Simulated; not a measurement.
# C (Fd-3m): V_C, q = 0

One charge state (0) of a vacancy in C (Fd-3m), run in a cell of 54 host atoms with 1 C taken out.

Method: plane-wave PAW DFT, PBEsol; relaxation and single points of a defect supercell.

## (1) Set-up

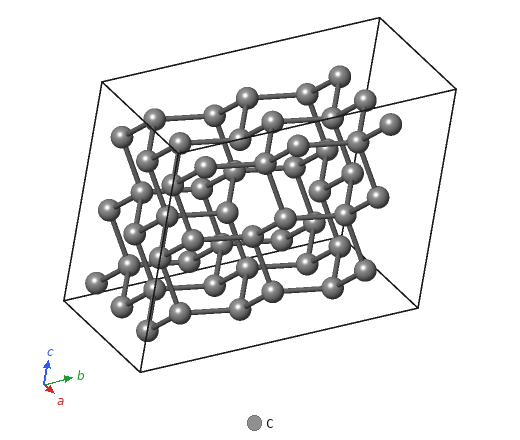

The starting structure, seen slightly off an axis (carbon grey).

The cell holds 53 atoms: 53 C. Its edges and angles: a = 7.539 Å, b = 7.539 Å, c = 7.539 Å, α = 60.0°, β = 60.0°, γ = 60.0°. It derives from C (space group Fd-3m). Nearest the centre at fractional (0.417, 0.417, 0.417): C32 at 1.54 Å, C44 at 1.54 Å, C28 at 1.54 Å, C27 at 1.54 Å, C33 at 2.51 Å, C45 at 2.51 Å, C29 at 2.51 Å, C16 at 2.51 Å.

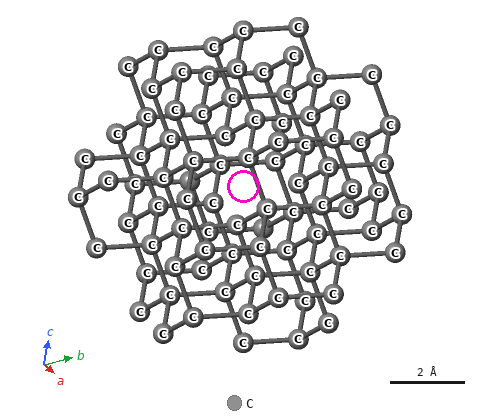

The atoms within 5 Å of the centre. A ring marks the centre wherever it is empty.

The host's dielectric constants go in as inputs: 5.87 for the electrons alone, 5.87 with the ions, from a response run on this crystal (DFPT, PBEsol) at that run's own cell.

The cell's shortest repeat is 7.5 Å.

## (2) Relaxation, PBEsol

Each atom starts 0.05 Å or so off its site in a random direction: a symmetric start keeps its symmetry, and would miss off-centre moves and Jahn–Teller distortions. Forces are taken on a 2×2×2 shifted mesh.

q0.relax/input.yaml reads:

```yaml
crystal:
  lattice:
    - [0.0, 5.33064279, 5.33064279]
    - [5.33064279, 0.0, 5.33064279]
    - [5.33064279, 5.33064279, 0.0]
  atoms:
    - { symbol: C, position: [0.0, 0.0, 0.0] }
    - { symbol: C, position: [0.08333333, 0.08333333, 0.08333333] }
    - { symbol: C, position: [0.0, 0.0, 0.33333333] }
    - { symbol: C, position: [0.08333333, 0.08333333, 0.41666667] }
    - { symbol: C, position: [0.0, 0.0, 0.66666667] }
    - { symbol: C, position: [0.08333333, 0.08333333, 0.75] }
    - { symbol: C, position: [0.0, 0.33333333, 0.0] }
    - { symbol: C, position: [0.08333333, 0.41666667, 0.08333333] }
    - { symbol: C, position: [0.0, 0.33333333, 0.33333333] }
    - { symbol: C, position: [0.08333333, 0.41666667, 0.41666667] }
    - { symbol: C, position: [0.0, 0.33333333, 0.66666667] }
    - { symbol: C, position: [0.08333333, 0.41666667, 0.75] }
    - { symbol: C, position: [0.0, 0.66666667, 0.0] }
    - { symbol: C, position: [0.08333333, 0.75, 0.08333333] }
    - { symbol: C, position: [0.0, 0.66666667, 0.33333333] }
    - { symbol: C, position: [0.08333333, 0.75, 0.41666667] }
    - { symbol: C, position: [0.0, 0.66666667, 0.66666667] }
    - { symbol: C, position: [0.08333333, 0.75, 0.75] }
    - { symbol: C, position: [0.33333333, 0.0, 0.0] }
    - { symbol: C, position: [0.41666667, 0.08333333, 0.08333333] }
    - { symbol: C, position: [0.33333333, 0.0, 0.33333333] }
    - { symbol: C, position: [0.41666667, 0.08333333, 0.41666667] }
    - { symbol: C, position: [0.33333333, 0.0, 0.66666667] }
    - { symbol: C, position: [0.41666667, 0.08333333, 0.75] }
    - { symbol: C, position: [0.33333333, 0.33333333, 0.0] }
    - { symbol: C, position: [0.41666667, 0.41666667, 0.08333333] }
    - { symbol: C, position: [0.33333333, 0.33333333, 0.33333333] }
    - { symbol: C, position: [0.33333333, 0.33333333, 0.66666667] }
    - { symbol: C, position: [0.41666667, 0.41666667, 0.75] }
    - { symbol: C, position: [0.33333333, 0.66666667, 0.0] }
    - { symbol: C, position: [0.41666667, 0.75, 0.08333333] }
    - { symbol: C, position: [0.33333333, 0.66666667, 0.33333333] }
    - { symbol: C, position: [0.41666667, 0.75, 0.41666667] }
    - { symbol: C, position: [0.33333333, 0.66666667, 0.66666667] }
    - { symbol: C, position: [0.41666667, 0.75, 0.75] }
    - { symbol: C, position: [0.66666667, 0.0, 0.0] }
    - { symbol: C, position: [0.75, 0.08333333, 0.08333333] }
    - { symbol: C, position: [0.66666667, 0.0, 0.33333333] }
    - { symbol: C, position: [0.75, 0.08333333, 0.41666667] }
    - { symbol: C, position: [0.66666667, 0.0, 0.66666667] }
    - { symbol: C, position: [0.75, 0.08333333, 0.75] }
    - { symbol: C, position: [0.66666667, 0.33333333, 0.0] }
    - { symbol: C, position: [0.75, 0.41666667, 0.08333333] }
    - { symbol: C, position: [0.66666667, 0.33333333, 0.33333333] }
    - { symbol: C, position: [0.75, 0.41666667, 0.41666667] }
    - { symbol: C, position: [0.66666667, 0.33333333, 0.66666667] }
    - { symbol: C, position: [0.75, 0.41666667, 0.75] }
    - { symbol: C, position: [0.66666667, 0.66666667, 0.0] }
    - { symbol: C, position: [0.75, 0.75, 0.08333333] }
    - { symbol: C, position: [0.66666667, 0.66666667, 0.33333333] }
    - { symbol: C, position: [0.75, 0.75, 0.41666667] }
    - { symbol: C, position: [0.66666667, 0.66666667, 0.66666667] }
    - { symbol: C, position: [0.75, 0.75, 0.75] }
  host:
    repeats: [3, 3, 3]
    atoms:
      - { symbol: C, position: [0.0, 0.0, 0.0] }
      - { symbol: C, position: [0.25, 0.25, 0.25] }
basis:
  ecutwfc: 420
  xc_grid: 2
hamiltonian:
  xc: pbesol
  pseudopotentials: { kind: paw, paw: { folder: soft_1 }, xc_functional: pbe }
kpoints:
  mp_grid: { grid: [2, 2, 2], shift: [0.5, 0.5, 0.5] }
scf:
  occupations: { method: fixed }
  max_iter: 80
output:
  forces: true
  charged_corrections:
    epsilon: 5.87
    static_epsilon: 5.87
    defect_position: [0.416667, 0.416667, 0.416667]
relax:
  f_tol: 0.02
  max_steps: 80
  random_displacement: { amplitude: 0.05, seed: 5203 }
checkpoint:
  write: "../q0.relax.run"
  compress: false
  write_wavefunctions: true
  write_every: 100000
```

On the command line:

```sh
dft run input.yaml --threads 8 --pin off --max-ram 15073MiB --backend cpu --events-out ev --progress --plain --runs-dir out
```

Numbers of over 12 decimals in the logs are rounded to 6 here.

Output:

```text
[... repeated set-up lines and file paths are left out, and long positions are rounded to six places ...]
Engine: dft, x86_64-unknown-linux-gnu
Pseudopotentials: kind: paw
Pseudopotential: C, paw, valence charge 4, recommended cutoff 420 eV (normal), soft_1/C.paw
Functional definition: PBEsol
  exchange = pbesol_x
  correlation = pbesol_c
Crystal: 53 atoms, lattice volume = 302.948 Å³
Basis set: ecut = 420 eV, 5961 PW (Γ), exchange–correlation on 108×108×108 points (8 copies of the dense FFT grid, shifted against one another)
Bands: 159, of which v1, the nominal top of the filled ones, is band 106 counted from 1 (105 counted from 0)
Symmetry: 1 space group operations
k-points: 4 of 8 (time reversal used)
Non-local potential: C, projectors of the file, l = 0: 2, l = 1: 2, l = 2: 1
PAW form: soft (Blöchl's): semilocal exchange-correlation on the pseudo side does not see the compensation charge
PAW frozen core: C, regenerated for the run's functional, and the local potential with it (the file was generated under x = pbe(κ = 0.804, μ = 0.219515), c = pbe(β = 0.066725))
PAW one-centre angular grid: C, 110 points (default); XC on 64 Gauss nodes
Initial density: superposition of atomic densities (chi_scale 0.1, normalization cell)
Initial wavefunctions: pseudopotential atomic-orbital guess
Functional: x = pbesol(κ = 0.804, μ = 0.123457), c = pbesol(β = 0.046)
SCF iter   1: F=—  HF=-13078.593883 eV  |F-HF|=—  |Δ(HF+E_count)|=         —  Δρ=1.36e-1  dr2=3.94e1  ethr=3.10e-3  ⟨swp⟩=5.0  Hψ=2182  notcnv=0  defer=204
preconditioner: auto → Resta (q_TF=auto, 2.571 Å⁻¹)  ε∞=4.4  [insulator: Δε(μ)=0.194 eV  Ē_g=16.909 eV  n_scr=88 (ndim 8)  ℏωp=31.1 eV  f_vac=0.000  ε∞_Penn≈4.4]
SCF iter   2: F=—  HF=-13068.064482 eV  |F-HF|=—  |Δ(HF+E_count)|=    1.05e1  Δρ=7.34e-2  dr2=1.17e1  ethr=3.10e-3  ⟨swp⟩=2.0  Hψ=1100  notcnv=0  defer=204
SCF iter   3: F=—  HF=-13064.100073 eV  |F-HF|=—  |Δ(HF+E_count)|=    3.96e0  Δρ=2.85e-2  dr2=3.50e0  ethr=3.10e-3  ⟨swp⟩=3.0  Hψ=996  notcnv=0  defer=204
SCF iter   4: F=—  HF=-13063.642554 eV  |F-HF|=—  |Δ(HF+E_count)|=   4.58e-1  Δρ=6.16e-3  dr2=7.31e-2  ethr=1.65e-3  ⟨swp⟩=3.0  Hψ=674  notcnv=0  defer=204
SCF iter   5: F=—  HF=-13063.669919 eV  |F-HF|=—  |Δ(HF+E_count)|=   2.74e-2  Δρ=1.95e-3  dr2=9.09e-3  ethr=3.45e-5  ⟨swp⟩=2.8  Hψ=814  notcnv=0  defer=204
SCF iter   6: F=—  HF=-13063.672518 eV  |F-HF|=—  |Δ(HF+E_count)|=   2.60e-3  Δρ=8.72e-4  dr2=2.88e-3  ethr=4.29e-6  ⟨swp⟩=3.2  Hψ=877  notcnv=0  defer=204
SCF iter   7: F=—  HF=-13063.672309 eV  |F-HF|=—  |Δ(HF+E_count)|=   2.09e-4  Δρ=1.70e-4  dr2=3.63e-5  ethr=1.36e-6  ⟨swp⟩=2.2  Hψ=624  notcnv=0  defer=204
SCF iter   8: F=—  HF=-13063.672354 eV  |F-HF|=—  |Δ(HF+E_count)|=   4.57e-5  Δρ=6.23e-5  dr2=1.19e-5  ethr=4.72e-9  ⟨swp⟩=4.2  Hψ=1879  notcnv=0
SCF iter   9: F=-13063.672354 eV  HF=-13063.672355 eV  |F-HF|=4.52e-7  |Δ(HF+E_count)|=   5.89e-7  Δρ=1.96e-5  dr2=1.02e-6  ethr=4.72e-9  ⟨swp⟩=4.0  Hψ=1516  notcnv=0
SCF 1 converged in 9 iterations: F = -13063.672354 eV  dr2 = 1.02e-6
  greatest PAW one-centre occupation: 0.656 electrons in one spin orbital (limit 2), on the C atom at site 18 (counted from 0), in its partial waves of l = 0
relax step   1: F+E_penalty+E_count = -13063.67235447 eV  Δ(F+E_penalty+E_count) = +0.000e0 eV  max|allowed force component| = 3.574e0 eV/Å  Δτ_max = 0.0000 Å  (9 SCF iters, dr2 threshold 1.00e-5 eV, accepted)
[... the SCF cycles and remarks between the steps are left out from here to the last step ...]
relax step   2: F+E_penalty+E_count = -13066.48089470 eV  Δ(F+E_penalty+E_count) = -2.809e0 eV  max|allowed force component| = 1.819e0 eV/Å  Δτ_max = 0.0931 Å  (6 SCF iters, dr2 threshold 1.00e-4 eV, accepted)
relax step   3: F+E_penalty+E_count = -13067.22518280 eV  Δ(F+E_penalty+E_count) = -7.443e-1 eV  max|allowed force component| = 3.099e-1 eV/Å  Δτ_max = 0.0657 Å  (6 SCF iters, dr2 threshold 1.00e-4 eV, accepted)
relax step   4: F+E_penalty+E_count = -13067.23768891 eV  Δ(F+E_penalty+E_count) = -1.251e-2 eV  max|allowed force component| = 1.056e-1 eV/Å  Δτ_max = 0.0254 Å  (5 SCF iters, dr2 threshold 6.00e-6 eV, accepted)
relax step   5: F+E_penalty+E_count = -13067.23868920 eV  Δ(F+E_penalty+E_count) = -1.000e-3 eV  max|allowed force component| = 4.862e-2 eV/Å  Δτ_max = 0.0171 Å  (5 SCF iters, dr2 threshold 6.97e-7 eV, accepted)
SCF iter   1: F=—  HF=-13067.239697 eV  |F-HF|=—  |Δ(HF+E_count)|=         —  Δρ=4.48e-4  dr2=4.62e-4  ethr=1.99e-6  ⟨swp⟩=5.0  Hψ=1272  notcnv=0  defer=204
SCF iter   2: F=—  HF=-13067.239569 eV  |F-HF|=—  |Δ(HF+E_count)|=   1.28e-4  Δρ=2.12e-4  dr2=8.79e-5  ethr=2.18e-7  ⟨swp⟩=2.8  Hψ=880  notcnv=0  defer=192
SCF iter   3: F=—  HF=-13067.239368 eV  |F-HF|=—  |Δ(HF+E_count)|=   2.01e-4  Δρ=6.16e-5  dr2=1.38e-5  ethr=4.14e-8  ⟨swp⟩=2.0  Hψ=738  notcnv=0  defer=192
SCF iter   4: F=—  HF=-13067.239366 eV  |F-HF|=—  |Δ(HF+E_count)|=   1.95e-6  Δρ=1.56e-5  dr2=8.43e-7  ethr=6.52e-9  ⟨swp⟩=2.0  Hψ=680  notcnv=0  defer=192
SCF iter   5: F=-13067.239366 eV  HF=-13067.239366 eV  |F-HF|=1.29e-8  |Δ(HF+E_count)|=   6.39e-8  Δρ=5.23e-6  dr2=5.63e-8  ethr=4.72e-11  ⟨swp⟩=2.5  Hψ=2002  notcnv=0
SCF 6 converged in 5 iterations: F = -13067.239366 eV  dr2 = 5.63e-8
relax step   6: F+E_penalty+E_count = -13067.23936566 eV  Δ(F+E_penalty+E_count) = -6.765e-4 eV  max|allowed force component| = 4.482e-3 eV/Å  Δτ_max = 0.0061 Å  (5 SCF iters, accepted)
NSCF: frozen V_eff on 4 k-points
the band table was solved once a step of the walk had ended and its energy, with any forces and stress, was formed, with the checks that follow a solve (3560 applications of the Hamiltonian). They found nothing against the state; [...]
SCF converged after 5 iterations
Free energy (F): -13067.239366 eV
Harris-Foulkes:  -13067.239366 eV  (|F-HF|=1.29e-8)
Internal energy: -13067.239366 eV  (E = F + TS)
E sigma→0 (E₀):  -13067.239366 eV
Fermi energy:    14.585252 eV
--- Per-component energies (eV) ---
  E_band       = 873.279242
  E_kinetic    = 4754.134581
  E_local      = -3124.528755  (includes V_loc(G=0)·N_el)
  E_nonlocal   = 1222.759159
  E_hartree    = 772.238273
  E_xc         = -2511.273910
  E_vxc        = -3110.841666  (∫ρ·V_xc dr)
  E_paw        = -5091.142338  (= ΣΔE_a)
  E_vpaw       = -412.721636  (= ΣTr[D̂ρ^β])
  E_aug_tail   = 0.001060  (compensation charges beyond the density's cutoff)
  E_ewald      = -9090.545763
  E_core_change = 1.118326  (= ΣΔE_core)
  E_smearing   = -0.000000  (= −TS)
  E_closure    = -0.000000  (closes the sum)
  Σ components = -13067.239366   (vs F -13067.239366, Δ=0.00e0)
--- Forces (eV/Å), atoms counted from 1 ---
  atom   1  C      0.00115074     0.00012071     0.00046119
  atom   2  C      0.00117852    -0.00266636     0.00014349
  [... 9 atoms left out ...]
  atom  12  C      0.00139326    -0.00056630    -0.00168174
  [... 3 atoms left out ...]
  atom  16  C      0.00040872    -0.00015867     0.00122723
  [... 7 atoms left out ...]
  atom  24  C      0.00285300     0.00062747     0.00046055
  [... 2 atoms left out ...]
  atom  27  C      0.00047149     0.00221450     0.00148880
  atom  28  C     -0.00064236     0.00125790    -0.00035096
  atom  29  C      0.00066547     0.00172322    -0.00009690
  [... 2 atoms left out ...]
  atom  32  C      0.00113898    -0.00061617    -0.00030986
  atom  33  C      0.00054131    -0.00217957     0.00031906
  [... 10 atoms left out ...]
  atom  44  C     -0.00132655     0.00028576    -0.00105976
  atom  45  C      0.00129096     0.00229915     0.00115678
  [... 8 atoms left out ...]
  max |Σ_I F_I| component: 1.25e-4 eV/Å
--- Band table (eV) ---
  k-point 0: bands = ["-8.2728", "-6.7524", "-5.7948", "-5.7947", [... 151 left out ...] "23.3190", "23.7080", "23.7081", "24.0558"]
  k-point 1: bands = ["-7.7798", "-7.2558", "-6.7402", "-6.2889", [... 151 left out ...] "23.3152", "23.4291", "23.5459", "23.6097"]
  [... further k-points left out ...]
--- Relaxed structure (6 steps of the walk, 6 accepted, 0 SCFs on fresh bases) ---
  F+E_penalty+E_count = -13067.23936566 eV   max|allowed force component| = 4.482e-3 eV/Å
  atoms:
    - { symbol: C, position: [-0.000246, 0.000241, 7.068119261919177e-5] }
    - { symbol: C, position: [0.083061, 0.083536, 0.083377] }
    [... 9 atoms left out ...]
    - { symbol: C, position: [0.085923, 0.417105, 0.747006] }
    [... 3 atoms left out ...]
    - { symbol: C, position: [0.085915, 0.747183, 0.416935] }
    [... 7 atoms left out ...]
    - { symbol: C, position: [0.416620, 0.086391, 0.747013] }
    [... 2 atoms left out ...]
    - { symbol: C, position: [0.325881, 0.326372, 0.326212] }
    - { symbol: C, position: [0.327104, 0.327586, 0.685389] }
    - { symbol: C, position: [0.416619, 0.417110, 0.747496] }
    [... 2 atoms left out ...]
    - { symbol: C, position: [0.327109, 0.685557, 0.327418] }
    - { symbol: C, position: [0.416627, 0.747663, 0.416943] }
    [... 10 atoms left out ...]
    - { symbol: C, position: [0.685069, 0.327595, 0.327423] }
    - { symbol: C, position: [0.747173, 0.417112, 0.416938] }
    [... 8 atoms left out ...]
```

Run time: 19 s. Hardware: 8 threads of Intel Xeon Platinum 8375C at 2.90GHz (Ice Lake), shared host; peak memory 1.4 GiB.

Step by step:

| step | energy less that of the first step (eV) | largest force component (eV/Å) |
| --- | --- | --- |
| 1 | 0.0000 | 3.5745 |
| 2 | -2.8085 | 1.8193 |
| 3 | -3.5528 | 0.3099 |
| 4 | -3.5653 | 0.1056 |
| 5 | -3.5663 | 0.0486 |
| 6 | -3.5670 | 0.0045 |

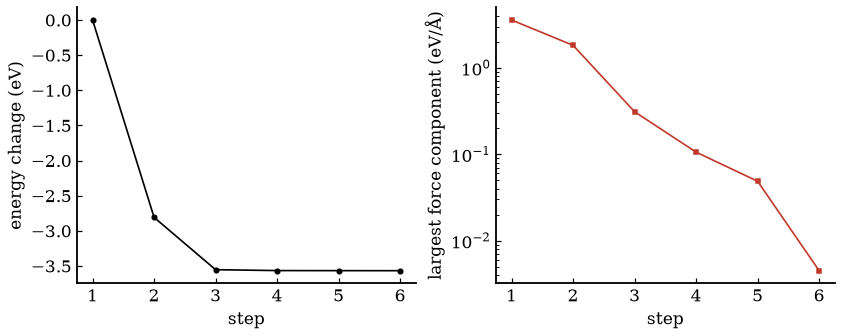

Energy and largest force along the relaxation.

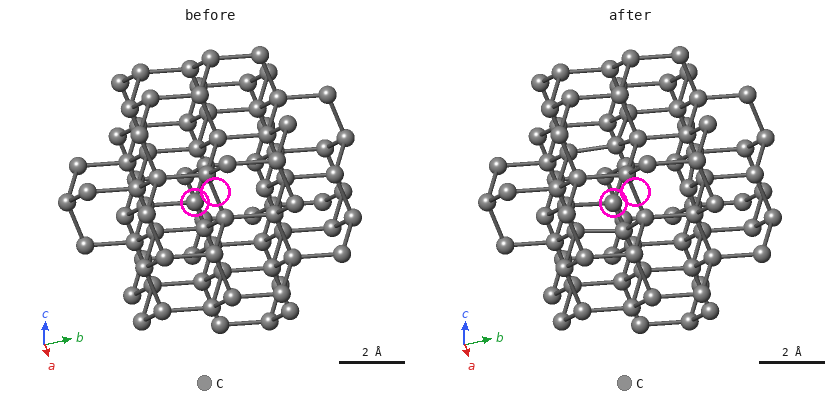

Before and after: the atoms that start within 5 Å of the centre. C27, which moves most, is ringed if it is among them. A ring with no atom in it marks the empty centre.

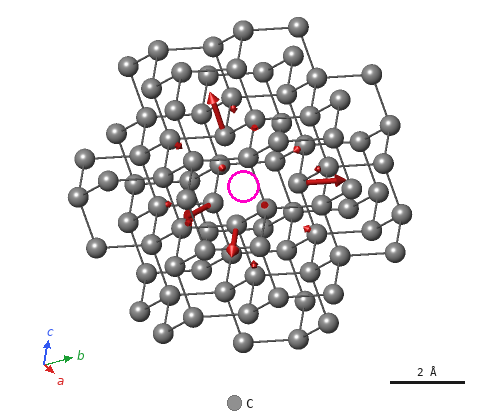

Displacements in the relaxation from the typed sites near the centre, exaggerated, the mean shift taken out; the longest in the cell stands for 0.13 Å. A ring marks the centre wherever it is empty.

The atoms that moved most (Å, from the sites as typed, ahead of the random displacement, the mean shift of all atoms taken out):

| atom | dx | dy | dz | length |
| --- | --- | --- | --- | --- |
| C27 | -0.077 | -0.077 | -0.077 | 0.133 |
| C32 | 0.067 | -0.064 | 0.067 | 0.115 |
| C28 | 0.067 | 0.067 | -0.064 | 0.115 |
| C44 | -0.064 | 0.067 | 0.067 | 0.115 |
| C12 | -0.016 | -0.001 | 0.016 | 0.022 |
| C39 | 0.016 | -0.015 | -0.001 | 0.022 |
| C16 | -0.015 | 0.016 | -0.001 | 0.022 |
| C31 | -0.001 | 0.016 | -0.015 | 0.022 |

The largest force component ends at 0.0045 eV/Å, within the tolerance of 0.02 eV/Å. The energy fell by 3.57 eV, counted from the randomly displaced start.

The atoms nearest to the centre after the run:

| atom | distance (Å) |
| --- | --- |
| C44 | 1.652 |
| C28 | 1.654 |
| C32 | 1.655 |
| C27 | 1.671 |
| C39 | 2.489 |
| C43 | 2.490 |
| C24 | 2.490 |
| C31 | 2.491 |
| C12 | 2.492 |
| C16 | 2.493 |
| C22 | 2.494 |
| C45 | 2.494 |
| C26 | 2.495 |
| C29 | 2.496 |
| C10 | 2.496 |
| C33 | 2.496 |

(Continued in part 2 of 2.)

[Logs are printed without paths, hosts, clocks, repeated set-up lines and the standing remarks that a program may print on its own settings, such as how far it seeks lower states.]

[Hosts, paths, dates, database ids (printed as entryN), source tags and the programs' standing remarks are cut or masked in the printed files.]

[A defect's name tells the site on which it was built; relaxed atoms can leave that site.]

[For some hosts the program warned that the k-mesh of the response run may be too coarse for force constants and the static dielectric constant; such warnings are not shown here.]
